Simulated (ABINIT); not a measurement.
**LiBr (Fm-3m): G0W0 in ABINIT against the exchange cutoff**

Aim: move the exchange cutoff of a G0W0 run on LiBr (Fm-3m) over a wide range.

Method: PBE and many-body steps on it, plane waves, in ABINIT 10.8.3.

## Step 1: The structure

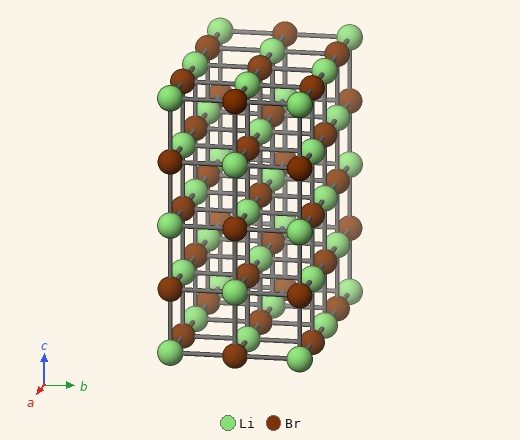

The starting structure, seen slightly off an axis (lithium green, bromine brown). 2×1×2 cells are drawn. This picture shows the conventional cell, with its axes. Some periodic images of atoms are drawn too.

The cell and positions come from the Crystallography Open Database and are kept as given unless a step says otherwise.

## Step 2: Screening, 4×4×4 mesh, 36 bands, screening to 130.6 eV

This step: ABINIT 10.8.3; RPA screening on PBE, plane waves, norm-conserving pseudopotentials.

The RPA dielectric matrix is built and inverted for each q.

Input file run.abi:

```
acell 3*1.0 Angstrom
rprim 
  0.000000000000 2.750650000000 2.750650000000
  2.750650000000 0.000000000000 2.750650000000
  2.750650000000 2.750650000000 0.000000000000
ntypat 2
znucl 3 35
natom 2
typat 1 2
xred 
  0.000000000000 0.000000000000 0.000000000000
  0.500000000000 0.500000000000 0.500000000000
pp_dirpath "pseudos"
pseudos "Li.upf, Br.upf"
ecut 33
ngkpt 4 4 4
nshiftk 1
shiftk 0 0 0
kptopt 1
chksymbreak 0
istwfk *1
occopt 1
irdwfk 1
optdriver 3
nband 36
ecuteps 4.8
inclvkb 2
awtr 1
symchi 1
indata_prefix "in"
outdata_prefix "out"
tmpdata_prefix "tmp"
```

Run with:

```sh
$ OMP_NUM_THREADS=1 mpirun -n 4 abinit run.abi > log
```

Log:

```text
.Version 10.8.3 of ABINIT. v10.8.2 released Aug 2026.

 Symmetries : space group Fm -3 m (#225); Bravais cF (face-center cubic)
[... echo of the input left out ...]
== DATASET  1 ==================================================================
-   mpi_nproc: 4, omp_nthreads: 1 (-1 if OMP is not activated)

--- !DatasetInfo
iteration_state: {dtset: 1, }
dimensions: {natom: 2, nkpt: 8, mband: 36, nsppol: 1, nspinor: 1, nspden: 1, mpw: 2637, }
cutoff_energies: {ecut:  33.0, pawecutdg:  -1.0, }
electrons: {nelect:   1.00000000E+01, charge:   0.00000000E+00, occopt:   1.00000000E+00, tsmear:   1.00000000E-02, }

 SCREENING: Calculation of the susceptibility and dielectric matrices

 Based on a program developped by R.W. Godby, V. Olevano, G. Onida, and L. Reining.
 Incorporated in ABINIT by V. Olevano, G.-M. Rignanese, and M. Torrent.
.Using double precision arithmetic ; gwpc =  8

[... cell and pseudopotentials left out ...]
--------------------------------------------------------------------------------

 ==== K-mesh for the wavefunctions ====
 Number of points in the irreducible wedge :     8
[... list of points left out ...]
 Together with 48 symmetry operations and time-reversal symmetry
 yields    64 points in the full Brillouin Zone.

 ==== Q-mesh for the screening function ====
 Number of points in the irreducible wedge :     8
[... list of points left out ...]
 Together with 48 symmetry operations and time-reversal symmetry
 yields    64 points in the full Brillouin Zone.

 setmesh: FFT mesh size selected  =    25x   25x   25
          total number of points  =        15625

 vcoul_init : cutoff-mode = AUXILIARY_FUNCTION
 q-points for optical limit:   1
     1)      0.000010    0.000020    0.000030

- screening: taking advantage of time-reversal symmetry
- Maximum band index for partially occupied states nbvw = 5
- Remaining bands to be divided among processors   nbcw = 31
- Number of bands treated by each node ~7

 Number of electrons calculated from density =   10.0000; Expected =   10.0000
 average of density, n =  0.035601
 r_s =    1.8857
 omega_plasma =   18.2008 [eV]

 calculating chi0 at frequencies [eV] :
  1    0.000000E+00    0.000000E+00
  2    0.000000E+00    1.820075E+01

--------------------------------------------------------------------------------
  q-point number  1        q = ( 0.000000, 0.000000, 0.000000) [r.l.u.]
--------------------------------------------------------------------------------
[... chi0 elements left out ...]
 For q-point:  0.000010 0.000020 0.000030
  dielectric constant =   3.3371
  dielectric constant without local fields =   3.9480

  Average fulfillment of the sum rule on Im[epsilon] for q-point    1 :     62.81  [%]
[... wings left out ...]
  q-point number  2        q = ( 0.250000, 0.000000, 0.000000) [r.l.u.]
--------------------------------------------------------------------------------
[... chi0 elements left out ...]
  Average fulfillment of the sum rule on Im[epsilon] for q-point    2 :     81.45  [%]

 [... 6 further q-points ...]
```

Elapsed: 3.7 s, on 4 MPI ranks of Arm Neoverse V1, shared host; peak memory 0.46 GiB; 14 s of CPU time.

Numbers from this step:

| Item | Value |
| --- | --- |
| ε∞ with local fields, on this mesh, along the program's q direction | 3.337 |
| the same without local fields | 3.948 |
| plasma frequency | 18.20 eV |
| plane waves in the screening matrix | 137 |

Local fields lower ε∞ by 15 %. On a Γ-centred mesh this coarse the value itself is usually too large, while a short band sum pulls it down.

## Step 3: 3.3 Ha

This step: G0W0 on PBE, plane waves, norm-conserving pseudopotentials.

Changes to run.abi since step 2:

```diff
@@ -23,8 +23,15 @@
 irdwfk 1
-optdriver 3
+optdriver 4
 nband 36
+gwcalctyp 0
+ecutsigx 3.3
+symsigma 1
+nkptgw 1
+kptgw 
+  0.0000000000 0.0000000000 0.0000000000
+bdgw 
+  3 9
 ecuteps 4.8
-inclvkb 2
-awtr 1
-symchi 1
+irdscr 1
+ppmodel 1
 indata_prefix "in"
```

Log:

```text
.Version 10.8.3 of ABINIT. v10.8.2 released Aug 2026.

 Symmetries : space group Fm -3 m (#225); Bravais cF (face-center cubic)
[... echo of the input left out ...]
== DATASET  1 ==================================================================
-   mpi_nproc: 4, omp_nthreads: 1 (-1 if OMP is not activated)

--- !DatasetInfo
iteration_state: {dtset: 1, }
dimensions: {natom: 2, nkpt: 8, mband: 36, nsppol: 1, nspinor: 1, nspden: 1, mpw: 2637, }
cutoff_energies: {ecut:  33.0, pawecutdg:  -1.0, }
electrons: {nelect:   1.00000000E+01, charge:   0.00000000E+00, occopt:   1.00000000E+00, tsmear:   1.00000000E-02, }

 SIGMA: Calculation of the GW corrections

 Based on a program developped by R.W. Godby, V. Olevano, G. Onida, and L. Reining.
 Incorporated in ABINIT by V. Olevano, G.-M. Rignanese, and M. Torrent.
.Using double precision arithmetic ; gwpc =  8

[... cell and pseudopotentials left out ...]
--------------------------------------------------------------------------------

 ==== K-mesh for the wavefunctions ====
 Number of points in the irreducible wedge :     8
[... list of points left out ...]
 Together with 48 symmetry operations and time-reversal symmetry
 yields    64 points in the full Brillouin Zone.

 ==== Q-mesh for screening function ====
 Number of points in the irreducible wedge :     8
[... list of points left out ...]
 Together with 48 symmetry operations and time-reversal symmetry
 yields    64 points in the full Brillouin Zone.

 vcoul_init : cutoff-mode = AUXILIARY_FUNCTION
 q-points for optical limit:   1
     1)      0.000010    0.000020    0.000030
 setmesh: FFT mesh size selected  =    25x   25x   25
          total number of points  =        15625

 Number of electrons calculated from density =   10.0000; Expected =   10.0000
 average of density, n =  0.035601
 r_s =    1.8857
 omega_plasma =   18.2008 [eV]

 === KS Band Gaps ===
  >>>> For spin  1
   Minimum direct gap =   4.9381 [eV], located at k-point      :   0.0000  0.0000  0.0000
   Fundamental gap    =   4.9381 [eV], Top of valence bands at :   0.0000  0.0000  0.0000
                                       Bottom of conduction at :   0.0000  0.0000  0.0000
 SIGMA fundamental parameters:
 PLASMON POLE MODEL  1
 number of plane-waves for SigmaX                   65
 number of plane-waves for SigmaC and W             65
 number of plane-waves for wavefunctions          2637
 number of bands                                    36
 number of independent spin polarizations            1
 number of spinorial components                      1
 number of k-points in IBZ                           8
 number of q-points in IBZ                           8
 number of symmetry operations                      48
 number of k-points in BZ                           64
 number of q-points in BZ                           64
 number of frequencies for dSigma/dE                 9
 frequency step for dSigma/dE [eV]                0.25
 number of omega for Sigma on real axis              0
 max omega for Sigma on real axis  [eV]           0.00
 zcut for avoiding poles [eV]                     0.10

 EPSILON^-1 parameters (SCR file):
 dimension of the eps^-1 matrix on file            137
 dimension of the eps^-1 matrix used                65
 number of plane-waves for wavefunctions          2637
 number of bands                                    36
 number of q-points in IBZ                           8
 number of frequencies                               2
 number of real frequencies                          1
 number of imag frequencies                          1

 matrix elements of self-energy operator (all in [eV])

 Perturbative Calculation

--- !SelfEnergy_ee
iteration_state: {dtset: 1, }
kpoint     : [   0.000,    0.000,    0.000, ]
spin       : 1
KS_gap     :    4.938
QP_gap     :    6.917
Delta_QP_KS:    1.978
data: !SigmaeeData |
     Band     E0 <VxcDFT>   SigX SigC(E0)      Z dSigC/dE  Sig(E)    E-E0       E
        3   0.621 -13.199 -16.361   2.279   0.813  -0.230 -13.917  -0.718  -0.097
        4   0.621 -13.199 -16.361   2.279   0.813  -0.230 -13.917  -0.718  -0.097
        5   0.621 -13.199 -16.361   2.279   0.813  -0.230 -13.917  -0.718  -0.097
        6   5.559  -8.498  -3.821  -3.181   0.843  -0.187  -7.238   1.261   6.820
        7  11.140  -8.410  -3.603  -3.355   0.833  -0.200  -7.200   1.211  12.351
        8  11.140  -8.410  -3.603  -3.355   0.833  -0.200  -7.200   1.211  12.351
        9  11.140  -8.410  -3.603  -3.355   0.833  -0.200  -7.200   1.211  12.351

== END DATASET(S) ==============================================================
================================================================================

 -outvars: echo values of variables after computation  --------
           etotal      0.0000000000E+00
            nband          36
             nkpt           8
          spgroup         225
 [... the other variables as echoed above ...]

 Calculation completed.
```

Wall time 2.1 s (4 MPI ranks); peak memory 0.11 GiB.

This step gave:

- G0W0 gap on the points computed: 6.917 eV
- starting gap on the mesh: 4.938 eV
- k of the valence top: 0, 0, 0
- k of the conduction bottom: 0, 0, 0
- Z at the valence top: 0.813
- Z at the conduction bottom: 0.843
- least direct G0W0 gap on the computed points: 6.917 eV

## Step 4: 6.6 Ha

Changes to run.abi since step 3:

```diff
@@ -26,3 +26,3 @@
 gwcalctyp 0
-ecutsigx 3.3
+ecutsigx 6.6
 symsigma 1
```

Log:

```text
.Version 10.8.3 of ABINIT. v10.8.2 released Aug 2026.

 Symmetries : space group Fm -3 m (#225); Bravais cF (face-center cubic)
[... echo of the input left out ...]
== DATASET  1 ==================================================================
-   mpi_nproc: 4, omp_nthreads: 1 (-1 if OMP is not activated)

--- !DatasetInfo
iteration_state: {dtset: 1, }
dimensions: {natom: 2, nkpt: 8, mband: 36, nsppol: 1, nspinor: 1, nspden: 1, mpw: 2637, }
cutoff_energies: {ecut:  33.0, pawecutdg:  -1.0, }
electrons: {nelect:   1.00000000E+01, charge:   0.00000000E+00, occopt:   1.00000000E+00, tsmear:   1.00000000E-02, }

 SIGMA: Calculation of the GW corrections

 Based on a program developped by R.W. Godby, V. Olevano, G. Onida, and L. Reining.
 Incorporated in ABINIT by V. Olevano, G.-M. Rignanese, and M. Torrent.
.Using double precision arithmetic ; gwpc =  8

[... cell and pseudopotentials left out ...]
--------------------------------------------------------------------------------

 ==== K-mesh for the wavefunctions ====
 Number of points in the irreducible wedge :     8
[... list of points left out ...]
 Together with 48 symmetry operations and time-reversal symmetry
 yields    64 points in the full Brillouin Zone.

 ==== Q-mesh for screening function ====
 Number of points in the irreducible wedge :     8
[... list of points left out ...]
 Together with 48 symmetry operations and time-reversal symmetry
 yields    64 points in the full Brillouin Zone.

 vcoul_init : cutoff-mode = AUXILIARY_FUNCTION
 q-points for optical limit:   1
     1)      0.000010    0.000020    0.000030
 setmesh: FFT mesh size selected  =    27x   27x   27
          total number of points  =        19683

 Number of electrons calculated from density =   10.0000; Expected =   10.0000
[...]
number of q-points in BZ                           64
 number of frequencies for dSigma/dE                 9
 frequency step for dSigma/dE [eV]                0.25
 number of omega for Sigma on real axis              0
 max omega for Sigma on real axis  [eV]           0.00
 zcut for avoiding poles [eV]                     0.10

 EPSILON^-1 parameters (SCR file):
 dimension of the eps^-1 matrix on file            137
 dimension of the eps^-1 matrix used               137
 number of plane-waves for wavefunctions          2637
 number of bands                                    36
 number of q-points in IBZ                           8
 number of frequencies                               2
 number of real frequencies                          1
 number of imag frequencies                          1

 matrix elements of self-energy operator (all in [eV])

 Perturbative Calculation

--- !SelfEnergy_ee
iteration_state: {dtset: 1, }
kpoint     : [   0.000,    0.000,    0.000, ]
spin       : 1
KS_gap     :    4.938
QP_gap     :    6.969
Delta_QP_KS:    2.031
data: !SigmaeeData |
     Band     E0 <VxcDFT>   SigX SigC(E0)      Z dSigC/dE  Sig(E)    E-E0       E
        3   0.621 -13.199 -16.738   2.268   0.810  -0.234 -14.229  -1.030  -0.409
        4   0.621 -13.199 -16.738   2.268   0.810  -0.234 -14.229  -1.030  -0.409
        5   0.621 -13.199 -16.738   2.268   0.810  -0.234 -14.229  -1.030  -0.409
        6   5.559  -8.498  -4.151  -3.159   0.842  -0.187  -7.497   1.001   6.560
        7  11.140  -8.410  -3.718  -3.345   0.833  -0.200  -7.288   1.123  12.263
        8  11.140  -8.410  -3.718  -3.345   0.833  -0.200  -7.288   1.123  12.263
        9  11.140  -8.410  -3.718  -3.345   0.833  -0.200  -7.288   1.123  12.263

== END DATASET(S) ==============================================================
================================================================================

 -outvars: echo values of variables after computation  --------
           etotal      0.0000000000E+00
            nband          36
             nkpt           8
          spgroup         225
 [... the other variables as echoed above ...]

 Calculation completed.
```

It took 2.5 s on 4 MPI ranks; peak memory 0.11 GiB; 9.5 s of CPU time.

This step gave:

- G0W0 gap on the points computed: 6.969 eV
- starting gap on the mesh: 4.938 eV
- k of the valence top: 0, 0, 0
- k of the conduction bottom: 0, 0, 0
- Z at the valence top: 0.81
- Z at the conduction bottom: 0.842
- least direct G0W0 gap on the computed points: 6.969 eV

(Continued in part 2 of 2.)

[Paths, hosts, dates, memory and timing lines, banners, echoed tables and standing remarks are left out of the program output.]

[Logs are printed without paths, hosts, clocks, repeated set-up lines and the standing remarks that a program may print on its own settings, such as how far it seeks lower states.]

[Runs of the session that timed out or met a known fault of the program may be left out.]

[Hosts, paths, dates, database ids (printed as entryN), source tags and the programs' standing remarks are cut or masked in the printed files.]

[G0W0 gaps are taken among the corrected bands and points alone; a level outside them can change the order at an edge.]

[Where the unnamed code stands beside ABINIT at settings called matched, ABINIT's density can come from a denser mesh and the files from another edition; pairs whose starting gaps differed by over 0.03 eV were left out, so agreement reads better than it is.]
